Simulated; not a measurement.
Field-gradient calculation of SnB26N27 (part 1 of 3)

System: SnB26N27 (defect cell, 54 atoms in the cell).
Method: DFT, PBE, plane waves, PAW, spin-polarised.

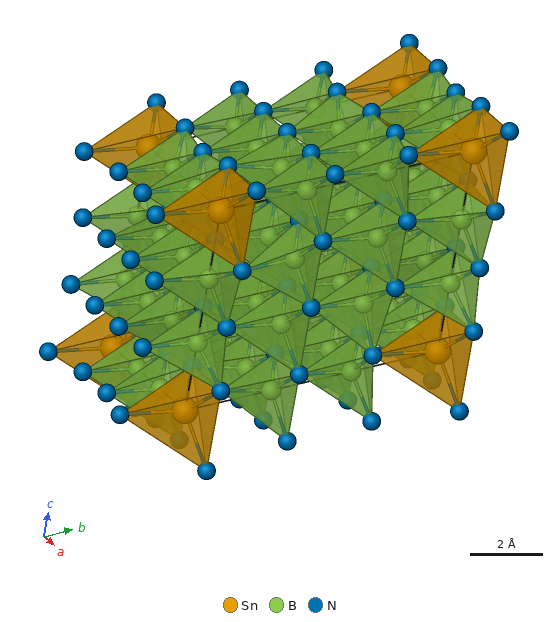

Figure 1. The structure as given in the input (polyhedral view of the cell of the calculation, seen slightly off an axis; polyhedra are completed across the faces of the cell).

The input:
```yaml
crystal:
  lattice:
    - [0.0, 5.4225, 5.4225]
    - [5.4225, 0.0, 5.4225]
    - [5.4225, 5.4225, 0.0]
  atoms:
    - { symbol: Sn, position: [2.8983e-06, 2.8983e-06, 0.0004219619], spin: 1.0 }
    - { symbol: B, position: [0.0012377921, 0.0012377921, 0.3406000689] }
    - { symbol: B, position: [0.0012262675, 0.0012262675, 0.6575736492] }
    - { symbol: B, position: [0.0012378252, 0.3403264814, 0.00150669] }
    - { symbol: B, position: [-0.0006500629, 0.3335500544, 0.3338468891] }
    - { symbol: B, position: [0.0012188425, 0.3402643077, 0.6575642465] }
    - { symbol: B, position: [0.0012285382, 0.657259226, 0.0015018822] }
    - { symbol: B, position: [0.0012217889, 0.6572452945, 0.3405717963] }
    - { symbol: B, position: [0.000412226, 0.6665304579, 0.6668089958] }
    - { symbol: B, position: [0.3403264814, 0.0012378252, 0.00150669] }
    - { symbol: B, position: [0.3335500544, -0.0006500629, 0.3338468891] }
    - { symbol: B, position: [0.3402643077, 0.0012188425, 0.6575642465] }
    - { symbol: B, position: [0.3335518828, 0.3335518828, -0.000360901] }
    - { symbol: B, position: [0.3335505199, 0.3335505199, 0.3338455509] }
    - { symbol: B, position: [0.3339615394, 0.3339615394, 0.6663219587] }
    - { symbol: B, position: [0.3402821779, 0.657249905, 0.0015001116] }
    - { symbol: B, position: [0.3339628604, 0.6660437411, 0.3342322987] }
    - { symbol: B, position: [0.3339599027, 0.6660362238, 0.6663172467] }
    - { symbol: B, position: [0.657259226, 0.0012285382, 0.0015018822] }
    - { symbol: B, position: [0.6572452945, 0.0012217889, 0.3405717963] }
    - { symbol: B, position: [0.6665304579, 0.000412226, 0.6668089958] }
    - { symbol: B, position: [0.657249905, 0.3402821779, 0.0015001116] }
    - { symbol: B, position: [0.6660437411, 0.3339628604, 0.3342322987] }
    - { symbol: B, position: [0.6660362238, 0.3339599027, 0.6663172467] }
    - { symbol: B, position: [0.6665280554, 0.6665280554, 0.0006870576] }
    - { symbol: B, position: [0.6660391094, 0.6660391094, 0.3342337418] }
    - { symbol: B, position: [0.6665254878, 0.6665254878, 0.6668095513] }
    - { symbol: "N", position: [0.0997314362, 0.0997314362, 0.0999820723] }
    - { symbol: "N", position: [0.083055403, 0.083055403, 0.4172814581] }
    - { symbol: "N", position: [0.099603883, 0.099603883, 0.7014335994] }
    - { symbol: "N", position: [0.0830536963, 0.4169706841, 0.0833443349] }
    - { symbol: "N", position: [0.0830583379, 0.4169232022, 0.4172556411] }
    - { symbol: "N", position: [0.0840159298, 0.4162073427, 0.7501770837] }
    - { symbol: "N", position: [0.0996495796, 0.7010123046, 0.0999149031] }
    - { symbol: "N", position: [0.0840200648, 0.7498972449, 0.416474188] }
    - { symbol: "N", position: [0.0840092057, 0.7498834664, 0.7501707815] }
    - { symbol: "N", position: [0.4169706841, 0.0830536963, 0.0833443349] }
    - { symbol: "N", position: [0.4169232022, 0.0830583379, 0.4172556411] }
    - { symbol: "N", position: [0.4162073427, 0.0840159298, 0.7501770837] }
    - { symbol: "N", position: [0.4169429325, 0.4169429325, 0.0833494949] }
    - { symbol: "N", position: [0.416673115, 0.416673115, 0.4169542474] }
    - { symbol: "N", position: [0.416671947, 0.416671947, 0.7502646411] }
    - { symbol: "N", position: [0.416201494, 0.7498950746, 0.0842934116] }
    - { symbol: "N", position: [0.4166710832, 0.7499853429, 0.4169525577] }
    - { symbol: "N", position: [0.4162090465, 0.7498814803, 0.7501706542] }
    - { symbol: "N", position: [0.7010123046, 0.0996495796, 0.0999149031] }
    - { symbol: "N", position: [0.7498972449, 0.0840200648, 0.416474188] }
    - { symbol: "N", position: [0.7498834664, 0.0840092057, 0.7501707815] }
    - { symbol: "N", position: [0.7498950746, 0.416201494, 0.0842934116] }
    - { symbol: "N", position: [0.7499853429, 0.4166710832, 0.4169525577] }
    - { symbol: "N", position: [0.7498814803, 0.4162090465, 0.7501706542] }
    - { symbol: "N", position: [0.7498867372, 0.7498867372, 0.0842880986] }
    - { symbol: "N", position: [0.7498874927, 0.7498874927, 0.4164829103] }
    - { symbol: "N", position: [0.7499991293, 0.7499991293, 0.7502716962] }
magnetization:
  spin_polarized: true
kpoints:
  mp_grid: { grid: [2, 2, 2] }
scf:
  occupations: { method: tetrahedron }
hamiltonian:
  xc: pbe
  pseudopotentials: { kind: paw }
output:
  forces: true
  stress: true
  populations: true
  efg:
    quadrupole_moments_barn: { Sn: -0.132, B: 0.04059, "N": 0.02044 }
    contact_densities: true
basis:
  ecutwfc: "700 eV"
```

Hardware: 4 threads of Intel Xeon @ 2.90GHz (Ice Lake), 64 GiB of memory available, shared host.

Launch command:
```bash
dft run input.yaml --threads 4 --pin off --max-ram 8192MiB --backend cpu --events-out ev --progress --plain --runs-dir out
```

What the program printed:
```
Warning: output.forces, output.stress, relax.cell or npt_langevin: where a Kohn–Sham band that disperses or a degenerate level is filled in part under the method tetrahedron, the forces or the stress that this run publishes need not agree with its energy (scf.occupations.method in the input reference, under Limitations); prefer a smearing scheme for the forces or the stress
band count auto-derived: 173 (N_el = 227.0; filled up to band 114; 168 by the electrons, moments and atoms)
Sn: output.efg is read without spin–orbit coupling, which moves field gradients at and beside such atoms by some per cent and up to a factor of two; PAW files take it under magnetization.noncollinear and magnetization.spin_orbit
Engine: dft, x86_64-unknown-linux-gnu
Pseudopotentials: kind: paw
Pseudopotential: Sn, paw, valence charge 14, recommended cutoff 420 eV (normal), Sn.paw
Pseudopotential: B, paw, valence charge 3, recommended cutoff 420 eV (normal), B.paw
Pseudopotential: N, paw, valence charge 5, recommended cutoff 420 eV (normal), N.paw
Functional definition: PBE
  parameter kappa = 0.804
  parameter beta = 0.06672455060314922
  exchange = pbe_x(kappa = kappa, mu = beta*pi^2/3)
  correlation = pbe_c(beta = beta)
Crystal: 54 atoms, lattice volume = 318.881 Å³
Basis set: ecut = 700 eV, 13443 PW (Γ), exchange–correlation on 144×144×144 points (8 copies of the dense FFT grid, shifted against one another)
Bands: 173, of which v1, the nominal top of the filled ones, is band 114 counted from 1 (113 counted from 0)
Symmetry: 2 space group operations
Space group: Cm (ITA 8), of the structure as read, at distance tolerance 6.8e-5 Å
Magnetic group: BNS 8.32 (UNI 39), of the structure as read, at distance tolerance 6.8e-5 Å
k-points: 6 of 8
Non-local potential: Sn, projectors of the file, l = 0: 2, l = 1: 2, l = 2: 2, l = 3: 2
Non-local potential: B, projectors of the file, l = 0: 2, l = 1: 2, l = 2: 1
Non-local potential: N, projectors of the file, l = 0: 2, l = 1: 2, l = 2: 1
PAW form: soft (Blöchl's): semilocal exchange-correlation on the pseudo side does not see the compensation charge
PAW one-centre angular grid: Sn, 590 points (default); XC on 64 Gauss nodes
PAW one-centre angular grid: B, 110 points (default); XC on 64 Gauss nodes
PAW one-centre angular grid: N, 110 points (default); XC on 64 Gauss nodes
Initial density: superposition of atomic densities (chi_scale 0.1, normalization cell, long waves kept (reshape's long-wave potential 0.18 eV rms))
Starting moments: Σ|m| = 1 μB on 1 of 54 sites
Initial wavefunctions: pseudopotential atomic-orbital guess
Functional: x = pbe(κ = 0.804, μ = 0.2195149727645171), c = pbe(β = 0.06672455060314922)
SCF iter   1: F=—  HF=-20515.096787 eV  |F-HF|=—  |Δ(HF+E_count)|=         —  Δρ=7.76e-2 (↑7.49e-2 ↓7.76e-2)  dr2=5.84e1  dr2_m=6.42e-1  M=0.262 μB ∫|m|=0.266 μB  β_m=0.30  ethr=3.10e-3  ⟨swp⟩=6.0  Hψ=9117  notcnv=0  defer=170
preconditioner: auto → Kerker (q_TF=auto, 2.578 Å⁻¹)  [metal: no gap  n_scr=88 (ndim 8)  ℏωp=31.3 eV  f_vac=0.000]
spin=Collinear: Kerker preconditioning applied to the charge; magnetization (m = ρ↑ − ρ↓) channel mixes plain (no charge-response kernel on spin).
SCF iter   2: F=—  HF=-20503.810500 eV  |F-HF|=—  |Δ(HF+E_count)|=    1.13e1  Δρ=5.20e-2 (↑4.97e-2 ↓5.20e-2)  dr2=2.56e1  dr2_m=3.20e-1  M=0.148 μB ∫|m|=0.156 μB  β_m=0.30  ethr=3.10e-3  ⟨swp⟩=2.0  Hψ=3458  notcnv=0  defer=646
SCF iter   3: F=—  HF=-20496.314929 eV  |F-HF|=—  |Δ(HF+E_count)|=    7.50e0  Δρ=2.22e-2 (↑2.12e-2 ↓2.22e-2)  dr2=3.46e0  dr2_m=1.61e-1  M=0.067 μB ∫|m|=0.084 μB  β_m=0.30  ethr=3.10e-3  ⟨swp⟩=3.0  Hψ=2924  notcnv=0  defer=646
SCF iter   4: F=—  HF=-20495.649265 eV  |F-HF|=—  |Δ(HF+E_count)|=   6.66e-1  Δρ=6.82e-3 (↑6.82e-3 ↓6.33e-3)  dr2=1.49e-1  dr2_m=8.04e-2  M=0.053 μB ∫|m|=0.067 μB  β_m=0.30  ethr=1.53e-3  ⟨swp⟩=3.0  Hψ=3791  notcnv=0  defer=646
SCF iter   5: F=—  HF=-20495.687802 eV  |F-HF|=—  |Δ(HF+E_count)|=   3.85e-2  Δρ=5.03e-3 (↑5.03e-3 ↓4.68e-3)  dr2=8.84e-2  dr2_m=3.98e-2  M=0.042 μB ∫|m|=0.055 μB  β_m=0.30  ethr=6.57e-5  ⟨swp⟩=2.0  Hψ=1487  notcnv=0  defer=646
SCF iter   6: F=—  HF=-20495.719576 eV  |F-HF|=—  |Δ(HF+E_count)|=   3.18e-2  Δρ=3.00e-3 (↑2.37e-3 ↓3.00e-3)  dr2=1.59e-2  dr2_m=1.98e-2  M=0.032 μB ∫|m|=0.043 μB  β_m=0.30  ethr=3.89e-5  ⟨swp⟩=3.0  Hψ=2890  notcnv=0  defer=646
Mixer restart at iter 6: flushing history
spin-set hold released at iteration 6 (site moments contracting): the magnetisation degrees of freedom join the quasi-Newton model from the next iteration; the mixer history was flushed
SCF iter   7: F=—  HF=-20495.720007 eV  |F-HF|=—  |Δ(HF+E_count)|=   4.31e-4  Δρ=2.12e-3 (↑1.68e-3 ↓2.12e-3)  dr2=1.07e-2  dr2_m=9.89e-3  M=0.025 μB ∫|m|=0.035 μB  β_m=0.65  ethr=6.99e-6  ⟨swp⟩=2.4  Hψ=1497  notcnv=0  defer=646
SCF iter   8: F=—  HF=-20495.719860 eV  |F-HF|=—  |Δ(HF+E_count)|=   1.46e-4  Δρ=1.98e-4 (↑1.65e-4 ↓1.98e-4)  dr2=2.30e-3  dr2_m=7.43e-6  M=0.006 μB ∫|m|=0.010 μB  β_m=0.82  ethr=4.72e-6  ⟨swp⟩=3.0  Hψ=2886  notcnv=0  defer=646
SCF iter   9: F=—  HF=-20495.719276 eV  |F-HF|=—  |Δ(HF+E_count)|=   5.85e-4  Δρ=1.10e-4 (↑1.10e-4 ↓1.00e-4)  dr2=5.76e-4  dr2_m=3.23e-6  M=0.001 μB ∫|m|=0.002 μB  β_m=0.91  ethr=1.01e-6  ⟨swp⟩=3.4  Hψ=2226  notcnv=0  defer=646
SCF iter  10: F=—  HF=-20495.719041 eV  |F-HF|=—  |Δ(HF+E_count)|=   2.35e-4  Δρ=3.21e-5 (↑3.21e-5 ↓3.14e-5)  dr2=1.34e-5  dr2_m=4.56e-7  M=-0.001 μB ∫|m|=0.002 μB  β_m=0.87  ethr=2.54e-7  ⟨swp⟩=3.2  Hψ=2467  notcnv=0  defer=646
SCF iter  11: F=—  HF=-20495.718774 eV  |F-HF|=—  |Δ(HF+E_count)|=   2.67e-4  Δρ=1.28e-5 (↑9.41e-6 ↓1.28e-5)  dr2=1.73e-6  dr2_m=1.39e-7  M=-0.001 μB ∫|m|=0.001 μB  β_m=0.93  ethr=5.90e-9  ⟨swp⟩=2.8  Hψ=3526  notcnv=0  defer=646
SCF iter  12: F=—  HF=-20495.718773 eV  |F-HF|=—  |Δ(HF+E_count)|=   9.51e-7  Δρ=3.60e-6 (↑2.92e-6 ↓3.60e-6)  dr2=2.04e-7  dr2_m=4.06e-9  M=-0.000 μB ∫|m|=0.000 μB  β_m=0.95  ethr=7.62e-10  ⟨swp⟩=3.0  Hψ=2887  notcnv=0  defer=646
iter 13 did not close the SCF: its close was put off for a magnetic moment that had not settled (scf_convergence_deferred on its scf_iter line)
SCF iter  13: F=-20495.718773 eV  HF=-20495.718773 eV  |F-HF|=2.46e-8  |Δ(HF+E_count)|=   4.90e-7  Δρ=1.22e-6 (↑1.22e-6 ↓9.75e-7)  dr2=3.17e-8  dr2_m=3.67e-10  M=-0.000 μB ∫|m|=0.000 μB  β_m=0.97  ethr=4.41e-11  ⟨swp⟩=12.0  Hψ=11138  notcnv=0
SCF iter  14: F=-20495.718773 eV  HF=-20495.718773 eV  |F-HF|=2.60e-9  |Δ(HF+E_count)|=   1.65e-7  Δρ=3.73e-7 (↑3.73e-7 ↓3.65e-7)  dr2=3.38e-9  dr2_m=4.61e-11  M=0.000 μB ∫|m|=0.000 μB  ethr=1.40e-11  ⟨swp⟩=1.9  Hψ=5122  notcnv=0
SCF 1 converged in 14 iterations: F = -20495.718773 eV  dr2 = 3.38e-9
  greatest PAW one-centre occupation: 0.994 electrons in one spin orbital (limit 2), on the Sn atom at site 0 (counted from 0), in its partial waves of l = 2
```

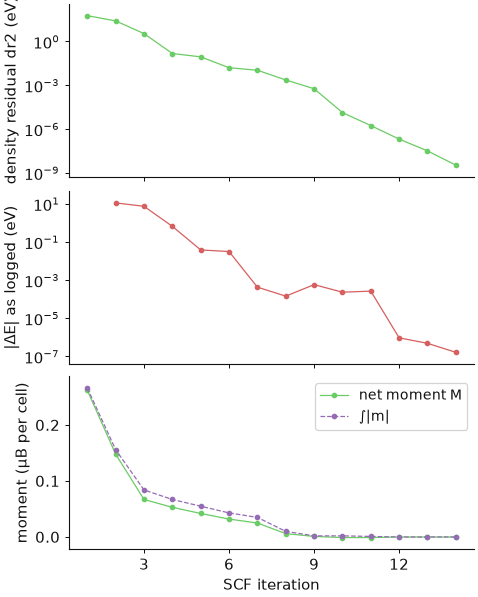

Figure 2. Convergence of the self-consistent field: density residual dr2, size of the energy change and magnetic moment against the SCF iteration. The residual falls at every step. The net moment goes from 0.3 to 0.0 μB per cell, and ∫|m| falls to zero.

```
WARN: the starting moments were not kept: the SCF closed with an absolute magnetisation of 2.2e-5 μB, where they sum to 1 μB in size (1 site). That is at most 0.1 of that sum. Measured as dr2_m measures the in/out step, that magnetisation stands 1.5e-11 eV from none, at or under the dr2_threshold of 1.0e-7 eV: it is no larger than a step whose dr2_m would equal this threshold. The system may hold no moment; this SCF shows only that its start led to no more than that. To try another start: raise the starting moments (crystal.atoms[].spin, magnetization.per_species, magnetization.initial_magnetization, or on a non-collinear deck that types none of these the spinor_matrix: blocks that start its atoms; where the total moment is fixed, keep their sum and leave initial_magnetization as it is; typed ones take the place of any that the run laid by itself, positive ones on a crystal's lanthanoids without a Hubbard term where scf.initial_density.shell_occupations: [] is typed) or, if the notice of its spin-set hold's release reads "site moments contracting" or "site moments show no strong build", lengthen the hold (scf.mixing.spin_hold: { on: { confirm: 4 } }). Each may lead to a state that holds a moment. A second SCF, from the converged charge density, with the starting moments and any scf.initial_density.shell_occupations laid on it anew, would have followed, and was not run: the deck does not ask for one (magnetization.retry_lost_moments is false, the default). To let it run, set magnetization.retry_lost_moments: true and run the deck again, where that key's refused combinations let it; where memory then withholds it, that run's warning says so.
this state was not tested for a lower state beside it, because cold or Methfessel-Paxton smearing, or corrected tetrahedra, fill the levels in a way that the test cannot read (fill_not_monotonic; see scf.lower_state_search)
SCF converged after 14 iterations
Magnetization: 0.0000 μB (113.5000 up, 113.5000 down)
Absolute magnetization: 0.0000 μB (∫|ρ↑−ρ↓|, with the PAW one-centre terms)
Spin contamination: 0.0000 ħ² per cell (⟨S²⟩ above its minimum at these occupations)
Per-site moments (μB) at R_I (Å): [(2.175594999369522e-7, 0.772230958329149), (6.874083745655338e-8, 0.6207636281803018), (6.83436968531834e-8, 0.6207022009652612), (6.886043622259297e-8, 0.6207161240077151), (6.271811373256967e-8, 0.644061996370033), (6.859840274670547e-8, 0.6207437784434294), (6.789507019739508e-8, 0.6206932713067852), (6.857643197498849e-8, 0.6207777601665438), (7.146902150321128e-8, 0.6465085301505961), (6.886043627130574e-8, 0.6207161240077151), (6.271811378600623e-8, 0.644061996370033), (6.859840278799024e-8, 0.6207437784434294), (6.291764473786978e-8, 0.6440874709661502), (6.241766028829469e-8, 0.64403433938667), (5.565757739523366e-9, 0.6440630940420418), (6.78032136591551e-8, 0.6207394652135467), (5.941962089881164e-9, 0.6440800733271673), (5.950344246331224e-9, 0.6440651493928709), (6.789507022739866e-8, 0.6206932713067852), (6.857643197047571e-8, 0.6207777601665438), (7.146902153286593e-8, 0.6465085301505961), (6.780321365839051e-8, 0.6207394652135467), (5.941962071342013e-9, 0.6440800733271673), (5.950344268779545e-9, 0.6440651493928709), (7.155802151202874e-8, 0.6465256593043777), (6.629547621438661e-9, 0.6440748105494505), (7.178540923150058e-8, 0.6465205865747679), (6.486791825091129e-8, 0.6294367637114949), (-7.281208978146177e-8, 0.6207022009652612), (5.036494882423738e-8, 0.6293893504929039), (-7.363494569791932e-8, 0.6206932713067852), (-7.283943180967785e-8, 0.6207437784434294), (-6.766930160361285e-8, 0.6455692957491886), (5.893973779050512e-8, 0.6293601648718204), (-6.777493976230275e-8, 0.645562064699478), (-6.752017326914533e-8, 0.645582405223043), (-7.363494563937927e-8, 0.6206932713067852), (-7.283943176440589e-8, 0.6207437784434294), (-6.766930156540761e-8, 0.6455692957491886), (-7.215550821554313e-8, 0.6207394652135467), (4.4864840799495645e-8, 0.64403433938667), (4.4871740357851624e-8, 0.6440630940420418), (-6.758269447824348e-8, 0.6455519941885747), (4.4049281525564985e-8, 0.644061996370033), (-6.701364070345995e-8, 0.6455749407670568), (5.8939737814298e-8, 0.6293601648718204), (-6.777493970691583e-8, 0.645562064699478), (-6.752017323295288e-8, 0.645582405223043), (-6.758269445328437e-8, 0.6455519941885747), (4.404928152169678e-8, 0.644061996370033), (-6.7013640696026e-8, 0.6455749407670568), (-6.84072244579828e-8, 0.6455693255889665), (-6.728433188093312e-8, 0.6455700958095916), (1.505883153266938e-7, 0.6467606042472622)]
Free energy (F): -20495.718773 eV
Harris-Foulkes:  -20495.718773 eV  (|F-HF|=2.60e-9)
Internal energy: -20495.716636 eV  (E = F + TS)
E sigma→0 (E₀):  -20495.718773 eV
Entropy (-TS):   -0.002137 eV (-0.040 meV/atom)
Fermi energy:    17.093914 eV
```

The run behind this (54 atoms in its input) took 32 s (wall time) on 4 threads of Intel Xeon Platinum 8375C (Ice Lake). The machine was shared, and the program was a development build.
